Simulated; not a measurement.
# SiO2: normal modes, part 2 of 3

Aim: for SiO2, relax the cell and get the zone-centre phonons.

DFT PBE, scalar-relativistic, plane waves, PAW.

## 3. A loose first relaxation

The input, input.yaml:

```yaml
crystal:
  lattice:
    - [4.9130411043, 0.0, 0.0]
    - [-2.4565205521, 4.2548184061, 0.0]
    - [0.0, 0.0, 5.40463]
  atoms:
    - { symbol: Si, position: [0.4687, 0.0, 0.6666666667] }
    - { symbol: Si, position: [0.0, 0.4687, 0.3333333333] }
    - { symbol: Si, position: [0.5313, 0.5313, 0.0] }
    - { symbol: O, position: [0.4169, 0.2659, 0.1196] }
    - { symbol: O, position: [0.7341, 0.151, 0.7862666667] }
    - { symbol: O, position: [0.849, 0.5831, 0.4529333333] }
    - { symbol: O, position: [0.2659, 0.4169, 0.8804] }
    - { symbol: O, position: [0.151, 0.7341, 0.2137333333] }
    - { symbol: O, position: [0.5831, 0.849, 0.5470666667] }
basis:
  ecutwfc: 420
kpoints:
  mp_grid: { grid: [6, 6, 4] }
hamiltonian:
  xc: pbe
scf:
  occupations: { method: gaussian, width: 0.1 }
output:
  forces: true
  stress: true
  eigenvalues: true
relax:
  adjacent_minimum: "off"
  f_tol: 0.05
  max_steps: 80
  cell: { stress_tol: 0.5 }
```

Launch:

```console
dft run input.yaml --threads 2 --pin off --max-ram 5120MiB --backend cpu --events-out ev --progress --plain --runs-dir out
```

Log:

```text
Warning: RAYON_NUM_THREADS=2 ignored (pool sized by the plan → 2); use --threads N
Engine: dft, aarch64-unknown-linux-gnu
Pseudopotentials: kind: paw
Pseudopotential: Si, paw, valence charge 4, recommended cutoff 420 eV (normal), Si.paw
Pseudopotential: O, paw, valence charge 6, recommended cutoff 420 eV (normal), O.paw
Functional definition: PBE
  parameter kappa = 0.804
  parameter beta = 0.06672455060314922
  exchange = pbe_x(kappa = kappa, mu = beta*pi^2/3)
  correlation = pbe_c(beta = beta)
Crystal: 9 atoms, lattice volume = 112.979 Å³
Basis set: ecut = 420 eV, 2209 PW (Γ), exchange–correlation on 72×72×80 points (8 copies of the dense FFT grid, shifted against one another)
Bands: 33, of which v1, the nominal top of the filled ones, is band 24 counted from 1 (23 counted from 0)
Symmetry: 6 space group operations
Space group: P3221 (ITA 154), of the structure as read, at distance tolerance 4.8e-5 Å
k-points: 24 of 144 (time reversal used)
Non-local potential: Si, projectors of the file, l = 0: 2, l = 1: 2, l = 2: 2
Non-local potential: O, projectors of the file, l = 0: 2, l = 1: 2, l = 2: 1
PAW form: soft (Blöchl's): semilocal exchange-correlation on the pseudo side does not see the compensation charge
PAW one-centre angular grid: Si, 110 points (default); XC on 64 Gauss nodes
PAW one-centre angular grid: O, 110 points (default); XC on 64 Gauss nodes
Initial density: superposition of atomic densities (neutral atoms: chi_scale 0, normalization atom), corrected by the library's trained network
Initial wavefunctions: pseudopotential atomic-orbital guess
Functional: x = pbe(κ = 0.804, μ = 0.2195149727645171), c = pbe(β = 0.06672455060314922)
SCF iter   1: F=—  HF=-5278.070197 eV  |F-HF|=—  |Δ(HF+E_count)|=         —  Δρ=3.15e-2  dr2=9.59e-1  ethr=1.77e-3  ⟨swp⟩=6.5  Hψ=4268  notcnv=0  defer=2
preconditioner: auto → LDOS  [metal: Δε(μ)=0.050 eV  Ē_g=12.514 eV  σ=0.100 eV  W_gap=0.27  n_scr=22 (ndim 8)  ℏωp=24.2 eV  f_vac=0.052  D(μ)=3.23/eV (n_scr^D=20)  β→1.0]
SCF iter   2: F=—  HF=-5278.386651 eV  |F-HF|=—  |Δ(HF+E_count)|=   3.16e-1  Δρ=5.64e-2  dr2=4.01e0  ethr=1.77e-3  ⟨swp⟩=3.7  Hψ=1738  notcnv=0  defer=64  recentre
SCF iter   3: F=—  HF=-5277.944042 eV  |F-HF|=—  |Δ(HF+E_count)|=   4.43e-1  Δρ=1.19e-2  dr2=1.38e-1  ethr=1.77e-3  ⟨swp⟩=2.9  Hψ=1300  notcnv=0  defer=64
SCF iter   4: F=—  HF=-5277.928472 eV  |F-HF|=—  |Δ(HF+E_count)|=   1.56e-2  Δρ=9.68e-4  dr2=7.69e-4  ethr=2.87e-4  ⟨swp⟩=1.2  Hψ=963  notcnv=0  defer=54
SCF iter   5: F=—  HF=-5277.928542 eV  |F-HF|=—  |Δ(HF+E_count)|=   7.03e-5  Δρ=2.03e-4  dr2=3.35e-5  ethr=1.60e-6  ⟨swp⟩=2.0  Hψ=1178  notcnv=0  defer=54
SCF iter   6: F=—  HF=-5277.928545 eV  |F-HF|=—  |Δ(HF+E_count)|=   3.36e-6  Δρ=4.94e-5  dr2=2.12e-6  ethr=6.97e-8  ⟨swp⟩=2.1  Hψ=1170  notcnv=0  defer=54
SCF iter   7: F=—  HF=-5277.928547 eV  |F-HF|=—  |Δ(HF+E_count)|=   1.57e-6  Δρ=1.09e-5  dr2=1.24e-7  ethr=4.42e-9  ⟨swp⟩=2.0  Hψ=1164  notcnv=0  defer=54
SCF iter   8: F=-5277.928547 eV  HF=-5277.928547 eV  |F-HF|=2.06e-9  |Δ(HF+E_count)|=   6.45e-8  Δρ=3.26e-6  dr2=6.03e-9  ethr=2.08e-10  ⟨swp⟩=10.0  Hψ=3482  notcnv=0
SCF 1 converged in 8 iterations: F = -5277.928547 eV  dr2 = 6.03e-9
relax step   1: F+E_penalty+E_count = -5277.92854709 eV  Δ(F+E_penalty+E_count) = +0.000e0 eV  max|allowed force component| = 3.348e1 eV/Å  Δτ_max = 0.0000 Å  P = +111.424 GPa  Ω = 112.979 Å³  (8 SCF iters, dr2 threshold 1.00e-7 eV, accepted)
Crystal: 9 atoms, lattice volume = 127.341 Å³
Basis set: ecut = 420 eV, 2497 PW (Γ), exchange–correlation on 72×72×80 points (8 copies of the dense FFT grid, shifted against one another)
Initial density: handed on by an earlier stage of this run
Initial wavefunctions: those handed on with the density
SCF iter   1: F=—  HF=-5298.357656 eV  |F-HF|=—  |Δ(HF+E_count)|=         —  Δρ=1.33e-1  dr2=2.15e1  ethr=3.10e-3  ⟨swp⟩=7.1  Hψ=3847  notcnv=0  defer=2
preconditioner: auto → LDOS  [metal: Δε(μ)=0.050 eV  Ē_g=10.896 eV  σ=0.100 eV  W_gap=0.28  n_scr=22 (ndim 8)  ℏωp=22.8 eV  f_vac=0.060  D(μ)=5.66/eV (n_scr^D=52)  β→1.0]
SCF iter   2: F=—  HF=-5296.600157 eV  |F-HF|=—  |Δ(HF+E_count)|=    1.76e0  Δρ=7.70e-2  dr2=7.48e0  ethr=3.10e-3  ⟨swp⟩=4.0  Hψ=1918  notcnv=0  defer=34
SCF iter   3: F=—  HF=-5295.170152 eV  |F-HF|=—  |Δ(HF+E_count)|=    1.43e0  Δρ=2.76e-2  dr2=9.39e-1  ethr=3.10e-3  ⟨swp⟩=3.0  Hψ=1613  notcnv=0  defer=69
SCF iter   4: F=—  HF=-5295.029827 eV  |F-HF|=—  |Δ(HF+E_count)|=   1.40e-1  Δρ=4.87e-3  dr2=1.85e-2  ethr=1.96e-3  ⟨swp⟩=2.9  Hψ=1247  notcnv=0  defer=72
SCF iter   5: F=—  HF=-5295.027942 eV  |F-HF|=—  |Δ(HF+E_count)|=   1.89e-3  Δρ=9.77e-4  dr2=5.31e-4  ethr=3.85e-5  ⟨swp⟩=2.6  Hψ=1444  notcnv=0  defer=72
SCF iter   6: F=—  HF=-5295.027846 eV  |F-HF|=—  |Δ(HF+E_count)|=   9.53e-5  Δρ=1.93e-4  dr2=3.12e-5  ethr=1.11e-6  ⟨swp⟩=2.0  Hψ=1230  notcnv=0  defer=72
SCF iter   7: F=—  HF=-5295.027862 eV  |F-HF|=—  |Δ(HF+E_count)|=   1.58e-5  Δρ=6.14e-5  dr2=2.90e-6  ethr=6.50e-8  ⟨swp⟩=2.5  Hψ=1327  notcnv=0  defer=72
SCF iter   8: F=-5295.027863 eV  HF=-5295.027863 eV  |F-HF|=2.82e-8  |Δ(HF+E_count)|=   7.56e-7  Δρ=1.01e-5  dr2=7.57e-8  ethr=1.87e-9  ⟨swp⟩=12.0  Hψ=3733  notcnv=0
SCF 2 converged in 8 iterations: F = -5295.027863 eV  dr2 = 7.57e-8
relax step   2: F+E_penalty+E_count = -5295.02786308 eV  Δ(F+E_penalty+E_count) = -1.710e1 eV  max|allowed force component| = 9.621e0 eV/Å  Δτ_max = 0.1891 Å  P = +34.438 GPa  Ω = 127.341 Å³  energy of the carried Pulay correction = -4.691e-2 eV  (8 SCF iters, dr2 threshold 9.00e-7 eV, accepted)
Crystal: 9 atoms, lattice volume = 129.925 Å³
Basis set: ecut = 420 eV, 2545 PW (Γ), exchange–correlation on 72×72×80 points (8 copies of the dense FFT grid, shifted against one another)
iter 1 solved again at ethr=2.67e-3 eV; its pass at ethr=3.10e-3 eV (dr2=1.28e0 eV) is discarded
SCF iter   1: F=—  HF=-5301.873242 eV  |F-HF|=—  |Δ(HF+E_count)|=         —  Δρ=3.89e-2  dr2=1.28e0  ethr=2.67e-3  ⟨swp⟩=1.2  Hψ=4716  notcnv=0
preconditioner: auto → LDOS  [insulator: Δε(μ)=0.127 eV  Ē_g=10.862 eV  σ=0.100 eV  W_gap=0.62  n_scr=22 (ndim 8)  ℏωp=22.6 eV  f_vac=0.026  D(μ)=1.75/eV (n_scr^D=8)  ε∞_Penn≈5.3  β→1.0]
SCF iter   2: F=—  HF=-5301.798077 eV  |F-HF|=—  |Δ(HF+E_count)|=   7.52e-2  Δρ=3.09e-2  dr2=1.40e0  ethr=2.67e-3  ⟨swp⟩=3.1  Hψ=1742  notcnv=0
SCF iter   3: F=—  HF=-5301.517999 eV  |F-HF|=—  |Δ(HF+E_count)|=   2.80e-1  Δρ=1.21e-2  dr2=2.20e-1  ethr=2.67e-3  ⟨swp⟩=3.8  Hψ=1683  notcnv=0  defer=72
SCF iter   4: F=—  HF=-5301.479049 eV  |F-HF|=—  |Δ(HF+E_count)|=   3.90e-2  Δρ=1.68e-3  dr2=3.66e-3  ethr=4.59e-4  ⟨swp⟩=3.0  Hψ=1248  notcnv=0  defer=72
SCF iter   5: F=—  HF=-5301.478671 eV  |F-HF|=—  |Δ(HF+E_count)|=   3.78e-4  Δρ=2.69e-4  dr2=7.36e-5  ethr=7.62e-6  ⟨swp⟩=2.1  Hψ=1288  notcnv=0  defer=72
SCF iter   6: F=—  HF=-5301.478545 eV  |F-HF|=—  |Δ(HF+E_count)|=   1.25e-4  Δρ=4.09e-5  dr2=1.41e-6  ethr=1.53e-7  ⟨swp⟩=2.1  Hψ=1339  notcnv=0  defer=72
SCF iter   7: F=-5301.478546 eV  HF=-5301.478546 eV  |F-HF|=1.69e-9  |Δ(HF+E_count)|=   8.11e-7  Δρ=4.04e-6  dr2=2.05e-8  ethr=1.87e-9  ⟨swp⟩=11.1  Hψ=3835  notcnv=0
SCF 3 converged in 7 iterations: F = -5301.478546 eV  dr2 = 2.05e-8
relax step   3: F+E_penalty+E_count = -5301.47854624 eV  Δ(F+E_penalty+E_count) = -6.451e0 eV  max|allowed force component| = 3.492e0 eV/Å  Δτ_max = 0.1925 Å  P = -0.391 GPa  Ω = 129.925 Å³  energy of the carried Pulay correction = -5.476e-2 eV  (7 SCF iters, dr2 threshold 9.00e-7 eV, accepted)
[... from here on, the SCF cycles and remarks between the steps are left out ...]
relax step   4: F+E_penalty+E_count = -5304.46644024 eV  Δ(F+E_penalty+E_count) = -2.988e0 eV  max|allowed force component| = 2.626e0 eV/Å  Δτ_max = 0.1923 Å  P = -20.554 GPa  Ω = 127.507 Å³  energy of the carried Pulay correction = -4.741e-2 eV  (7 SCF iters, dr2 threshold 9.00e-7 eV, accepted)
relax step   5: F+E_penalty+E_count = -5307.60175220 eV  Δ(F+E_penalty+E_count) = -3.135e0 eV  max|allowed force component| = 3.607e0 eV/Å  Δτ_max = 0.2000 Å  P = -32.767 GPa  Ω = 114.737 Å³  energy of the carried Pulay correction = -6.059e-3 eV  (6 SCF iters, dr2 threshold 9.00e-7 eV, accepted)
relax step   6: F+E_penalty+E_count = -5311.17665178 eV  Δ(F+E_penalty+E_count) = -3.575e0 eV  max|allowed force component| = 4.389e0 eV/Å  Δτ_max = 0.1787 Å  P = -35.282 GPa  Ω = 100.608 Å³  energy of the carried Pulay correction = +4.546e-2 eV  (6 SCF iters, dr2 threshold 9.00e-7 eV, accepted)
relax step   7: F+E_penalty+E_count = -5313.72906195 eV  Δ(F+E_penalty+E_count) = -2.552e0 eV  max|allowed force component| = 3.479e0 eV/Å  Δτ_max = 0.1816 Å  P = -17.001 GPa  Ω = 87.247 Å³  energy of the carried Pulay correction = +1.009e-1 eV  (6 SCF iters, dr2 threshold 9.00e-7 eV, accepted)
relax step   8: F+E_penalty+E_count = -5318.29917549 eV  Δ(F+E_penalty+E_count) = -4.570e0 eV  max|allowed force component| = 2.592e0 eV/Å  Δτ_max = 0.2000 Å  P = -5.762 GPa  Ω = 86.035 Å³  energy of the carried Pulay correction = +1.063e-1 eV  (6 SCF iters, dr2 threshold 9.00e-7 eV, accepted)
relax step   9: F+E_penalty+E_count = -5320.51487790 eV  Δ(F+E_penalty+E_count) = -2.216e0 eV  max|allowed force component| = 1.183e0 eV/Å  Δτ_max = 0.2000 Å  P = +3.868 GPa  Ω = 91.117 Å³  energy of the carried Pulay correction = +8.408e-2 eV  (6 SCF iters, dr2 threshold 9.00e-7 eV, accepted)
relax step  10: F+E_penalty+E_count = -5321.69068647 eV  Δ(F+E_penalty+E_count) = -1.176e0 eV  max|allowed force component| = 7.238e-1 eV/Å  Δτ_max = 0.1954 Å  P = +1.665 GPa  Ω = 102.222 Å³  energy of the carried Pulay correction = +3.923e-2 eV  (6 SCF iters, dr2 threshold 9.00e-7 eV, accepted)
relax step  11: F+E_penalty+E_count = -5321.42578012 eV  Δ(F+E_penalty+E_count) = +2.649e-1 eV  max|allowed force component| = 3.026e0 eV/Å  Δτ_max = 0.1943 Å  P = +3.912 GPa  Ω = 111.067 Å³  energy of the carried Pulay correction = +6.698e-3 eV  (7 SCF iters, dr2 threshold 9.00e-7 eV, rejected (line search))
relax step  12: F+E_penalty+E_count = -5321.98164483 eV  Δ(F+E_penalty+E_count) = -2.910e-1 eV  max|allowed force component| = 4.785e-1 eV/Å  Δτ_max = 0.0844 Å  P = +0.880 GPa  Ω = 107.035 Å³  energy of the carried Pulay correction = +2.120e-2 eV  (8 SCF iters, accepted)
relax step  13: F+E_penalty+E_count = -5322.14819686 eV  Δ(F+E_penalty+E_count) = -1.666e-1 eV  max|allowed force component| = 2.027e-1 eV/Å  Δτ_max = 0.0993 Å  P = +0.058 GPa  Ω = 112.670 Å³  energy of the carried Pulay correction = +1.074e-3 eV  (6 SCF iters, dr2 threshold 9.00e-7 eV, accepted)
relax step  14: F+E_penalty+E_count = -5322.19201751 eV  Δ(F+E_penalty+E_count) = -4.382e-2 eV  max|allowed force component| = 2.408e-2 eV/Å  Δτ_max = 0.1183 Å  P = -0.006 GPa  Ω = 117.940 Å³  energy of the carried Pulay correction = -1.686e-2 eV  (6 SCF iters, dr2 threshold 9.00e-7 eV, accepted)
relax step  15: F+E_penalty+E_count = -5322.21606722 eV  Δ(F+E_penalty+E_count) = -2.405e-2 eV  max|allowed force component| = 2.371e-2 eV/Å  Δτ_max = 0.0000 Å  P = +0.411 GPa  Ω = 117.940 Å³  stress off target by 5.59e-1 GPa  SCF on the basis re-selected at this cell (its energy is not comparable with the rows above)  (5 SCF iters)
relax step  16: F+E_penalty+E_count = -5322.20906217 eV  Δ(F+E_penalty+E_count) = +7.005e-3 eV  max|allowed force component| = 5.172e-2 eV/Å  Δτ_max = 0.0455 Å  P = -0.934 GPa  Ω = 120.456 Å³  energy of the carried Pulay correction = -1.008e-2 eV  (6 SCF iters, dr2 threshold 7.82e-7 eV, accepted)
relax step  17: F+E_penalty+E_count = -5322.21286016 eV  Δ(F+E_penalty+E_count) = -3.798e-3 eV  max|allowed force component| = 2.583e-3 eV/Å  Δτ_max = 0.0104 Å  P = +0.072 GPa  Ω = 120.163 Å³  energy of the carried Pulay correction = -8.837e-3 eV  (5 SCF iters, dr2 threshold 9.00e-7 eV, accepted)
iter 1 solved again at ethr=8.84e-8 eV; its pass at ethr=3.10e-3 eV (dr2=4.24e-5 eV) is discarded
SCF iter   1: F=—  HF=-5322.221880 eV  |F-HF|=—  |Δ(HF+E_count)|=         —  Δρ=2.10e-4  dr2=5.95e-6  ethr=8.84e-8  ⟨swp⟩=3.3  Hψ=6496  notcnv=0
preconditioner: auto → Resta (q_TF=auto, 2.341 Å⁻¹)  ε∞=3.0  [insulator: Δε(μ)=5.687 eV  Ē_g=16.660 eV  σ=0.100 eV  W_gap=1.00  n_scr=22 (ndim 8)  ℏωp=23.5 eV  f_vac=0.146  D(μ)=0.00/eV (n_scr^D=0)  ε∞_Penn≈3.0]
SCF iter   2: F=—  HF=-5322.222320 eV  |F-HF|=—  |Δ(HF+E_count)|=   4.40e-4  Δρ=1.01e-4  dr2=1.44e-6  ethr=1.24e-8  ⟨swp⟩=2.0  Hψ=1224  notcnv=0
SCF iter   3: F=—  HF=-5322.222462 eV  |F-HF|=—  |Δ(HF+E_count)|=   1.42e-4  Δρ=3.05e-5  dr2=1.31e-7  ethr=3.00e-9  ⟨swp⟩=3.0  Hψ=1479  notcnv=0
SCF iter   4: F=-5322.222473 eV  HF=-5322.222473 eV  |F-HF|=1.90e-8  |Δ(HF+E_count)|=   1.12e-5  Δρ=1.75e-6  dr2=3.98e-9  ethr=1.87e-11  ⟨swp⟩=5.7  Hψ=4009  notcnv=0
SCF 18 converged in 4 iterations: F = -5322.222473 eV  dr2 = 3.98e-9
relax step  18: F+E_penalty+E_count = -5322.22247286 eV  Δ(F+E_penalty+E_count) = -9.613e-3 eV  max|allowed force component| = 2.556e-3 eV/Å  Δτ_max = 0.0000 Å  P = +0.112 GPa  Ω = 120.163 Å³  stress off target by 1.20e-1 GPa  SCF on the basis re-selected at this cell (its energy is not comparable with the rows above)  (4 SCF iters)
basis re-selected at this cell: Δ(F+E_penalty+E_count) = -9.613e-3 eV, ΔP = +0.040 GPa vs the last step (what re-selecting the basis moved, of the pressure what is left beyond the Pulay correction that the steps carried, after the strain that the cell walked since its last selection, with what the two solves' SCF thresholds leave and, on support functions, any second-order correction that the steps lacked; it is no measure of the basis error at this ecutwfc). This SCF's stress stands 1.20e-1 GPa from its target on what of the cell is left free (relax.cell.stress_tol is 5.00e-1 GPa) and its largest allowed force component is 2.56e-3 eV/Å (relax.f_tol is 5.00e-2 eV/Å): within both
SCF converged after 4 iterations
Free energy (F): -5322.222473 eV
Harris-Foulkes:  -5322.222473 eV  (|F-HF|=1.90e-8)
Internal energy: -5322.222473 eV  (E = F + TS)
E sigma→0 (E₀):  -5322.222473 eV
Fermi energy:    4.843546 eV
--- Per-component energies (eV) ---
  E_band       = -228.537940
  E_kinetic    = 1204.206541
  E_local      = -3054.179764  (includes V_loc(G=0)·N_el)
  E_nonlocal   = 359.430023
  E_hartree    = 1100.616561
  E_xc         = -611.738890
  E_vxc        = -709.927606  (∫ρ·V_xc dr)
  E_paw        = -2493.298854  (= ΣΔE_a)
  E_vpaw       = -229.314272  (= ΣTr[D̂ρ^β])
  E_aug_tail   = 0.015604  (compensation charges beyond the density's cutoff)
  E_ewald      = -1827.273696
  E_smearing   = -0.000000  (= −TS)
  E_closure    = 0.000000  (closes the sum)
  Σ components = -5322.222473   (vs F -5322.222473, Δ=0.00e0)
--- Forces (eV/Å), atoms counted from 1 ---
  atom   1  Si     0.00025193    -0.00000000    -0.00000000
  atom   2  Si    -0.00012596     0.00021817    -0.00000000
  atom   3  Si    -0.00012596    -0.00021817     0.00000000
  atom   4  O      0.00255558    -0.00043530     0.00078004
  atom   5  O     -0.00090081     0.00243084     0.00078004
  atom   6  O     -0.00165477    -0.00199554     0.00078004
  atom   7  O     -0.00165477     0.00199554    -0.00078004
  atom   8  O      0.00255558     0.00043530    -0.00078004
  atom   9  O     -0.00090081    -0.00243084    -0.00078004
  max |Σ_I F_I| component: 3.82e-17 eV/Å
--- Stress (GPa, compression-positive) ---
        0.119868      -0.000000      -0.000000
        0.000000       0.119868       0.000000
       -0.000000       0.000000       0.096504
  P = ⅓ Tr σ = 0.1121 GPa (1.121 kbar)
--- Band table (eV; the first three rows and the last of 24) ---
  k-point 0: bands = ["-17.2282", "-15.7866", "-15.7866", "-15.1854", "-15.1526", "-15.1526", "-6.2439", "-6.2439", "-3.4030", "-3.3026", "-3.1515", "-3.1515", "-0.7758", "-0.7758", "-0.6615", "-0.3945", "0.5117", "0.5117", "0.5117", "1.0511", "1.0511", "1.4994", "1.6697", "1.6697", "7.6864", "11.0936", "11.0936", "11.3563", "11.3563", "12.4504", "13.2346", "13.9635", "14.6155"]
  k-point 1: bands = ["-17.1148", "-16.3169", "-15.3482", "-15.1819", "-15.1628", "-15.1443", "-7.0460", "-5.1931", "-3.5495", "-3.4591", "-3.4590", "-2.7552", "-0.8506", "-0.5727", "-0.5577", "-0.2244", "0.2385", "0.4060", "0.4936", "0.5344", "1.0047", "1.6234", "1.7358", "1.9287", "8.2646", "10.8282", "10.9824", "11.0120", "11.9143", "12.5979", "12.6915", "13.8830", "14.1309"]
  k-point 2: bands = ["-16.7924", "-16.7924", "-15.1733", "-15.1733", "-15.1732", "-15.1410", "-7.3496", "-4.1985", "-4.1985", "-3.5593", "-3.5593", "-2.5476", "-0.6239", "-0.6239", "-0.4754", "0.0418", "0.0418", "0.1716", "0.1716", "0.4536", "0.8673", "1.8713", "1.8713", "1.8772", "9.5838", "9.5838", "10.7980", "11.5845", "11.5845", "12.4433", "13.2231", "13.2231", "13.5783"]
  k-point 23: bands = ["-16.7032", "-16.0813", "-16.0813", "-15.2362", "-15.1935", "-15.1935", "-5.6947", "-5.6947", "-4.5568", "-3.0687", "-3.0687", "-2.9096", "-1.1537", "-0.7305", "-0.7305", "0.0903", "0.1295", "0.1295", "1.0861", "1.0861", "1.0984", "1.2363", "1.4339", "1.4339", "10.4050", "11.5718", "11.5718", "11.8168", "11.8168", "11.9231", "12.6354", "12.6354", "13.4450"]
--- Relaxed structure (16 steps of the walk, 15 accepted, 2 SCFs on fresh bases) ---
  F+E_penalty+E_count = -5322.22247286 eV   max|allowed force component| = 2.556e-3 eV/Å   (the final SCF, on the basis selected at the relaxed cell)
  cell:  # Å, volume = 120.1631 Å³
    - [5.018732021282327, -2.9488545839703965e-11, -7.519275042692958e-29]
    - [-2.5093660106156257, 4.346349425231663, 1.1120853418831651e-17]
    - [1.809702368427508e-31, 1.4126125318583716e-17, 5.508744511146964]
  atoms:
    - { symbol: Si, position: [0.47650857509812783, -8.150415848834511e-19, 0.6666666666666667] }
    - { symbol: Si, position: [8.27250414025273e-17, 0.4765085750981278, 0.33333333333333337] }
    - { symbol: Si, position: [0.5234914249018723, 0.5234914249018723, -2.9439639316661164e-18] }
    - { symbol: O, position: [0.25576152382538414, 0.4143775470862646, 0.20544849587848008] }
    - { symbol: O, position: [0.5856224529137353, -0.15861602326088037, 0.8721151625451463] }
    - { symbol: O, position: [1.1586160232608802, 0.7442384761746157, 0.5387818292118133] }
    - { symbol: O, position: [0.4143775470862646, 0.2557615238253842, 0.7945515041215204] }
    - { symbol: O, position: [-0.1586160232608803, 0.5856224529137354, 0.12788483745485343] }
    - { symbol: O, position: [0.7442384761746158, 1.1586160232608804, 0.4612181707881867] }
```

Run time: 95 s. Hardware: 2 threads of Arm Neoverse V1, shared host; peak memory 0.38 GiB.

The steps of the relaxation:

```
step  energy from step 1 (eV/cell)  largest force component (eV/Å)  pressure (GPa)  volume (Å³)
   1                        0.0000                         33.4769          111.42       112.98
   2                      -17.0993                          9.6206           34.44       127.34
   3                      -23.5500                          3.4916           -0.39       129.92
   4                      -26.5379                          2.6265          -20.55       127.51
   5                      -29.6732                          3.6073          -32.77       114.74
   6                      -33.2481                          4.3893          -35.28       100.61
   7                      -35.8005                          3.4793          -17.00        87.25
   8                      -40.3706                          2.5924           -5.76        86.04
   9                      -42.5863                          1.1828            3.87        91.12
  10                      -43.7621                          0.7238            1.66       102.22
  11                      -43.4972                          3.0260            3.91       111.07
  12                      -44.0531                          0.4785            0.88       107.03
  13                      -44.2197                          0.2027            0.06       112.67
  14                      -44.2635                          0.0241           -0.01       117.94
  15                      -44.2875                          0.0237            0.41       117.94
  16                      -44.2805                          0.0517           -0.93       120.46
  17                      -44.2843                          0.0026            0.07       120.16
  18                      -44.2939                          0.0026            0.11       120.16
```

Step 1 is the start. Steps 15, 18 each repeat the geometry before them on a plane-wave basis chosen anew, so the energy can jump there without any move. Step 11 was tried and not accepted. The walk judges its steps with a correction for the finite basis (Pulay term) that this column leaves out, so accepted steps can climb here and lower ones be refused.

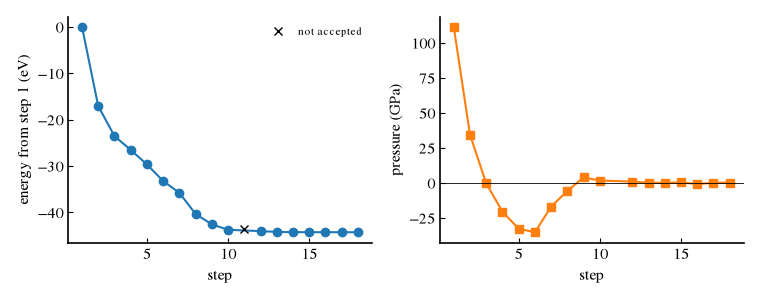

Energy and pressure along the relaxation.

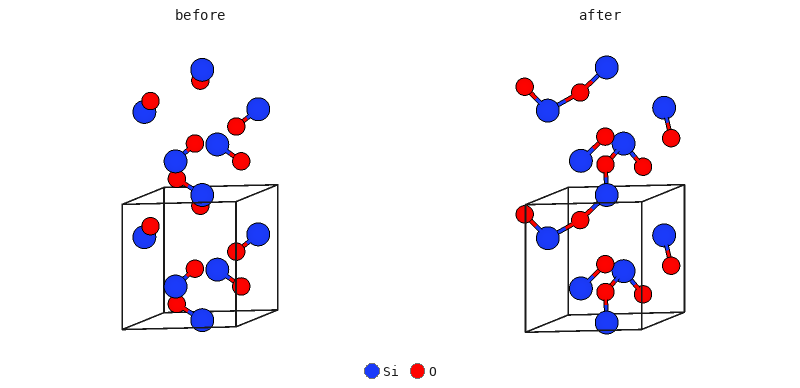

The structure before (left) and after (right) the relaxation, drawn at the same scale.

|  | before | after | change |
| --- | --- | --- | --- |
| a (Å) | 4.913 | 5.019 | +2.2 % |
| b (Å) | 4.913 | 5.019 | +2.2 % |
| c (Å) | 5.405 | 5.509 | +1.9 % |
| volume (Å³/atom) | 12.55 | 13.35 | +6.4 % |
| shortest distance (Å) | 1.304 | 1.625 | +24.6 % |
| space group (0.01 Å) | P3_221 | P3_221 | same |

Forces and stress were held to the start's 6 operations: a distortion of lower symmetry was not tested.

[end of part 2 of 3]
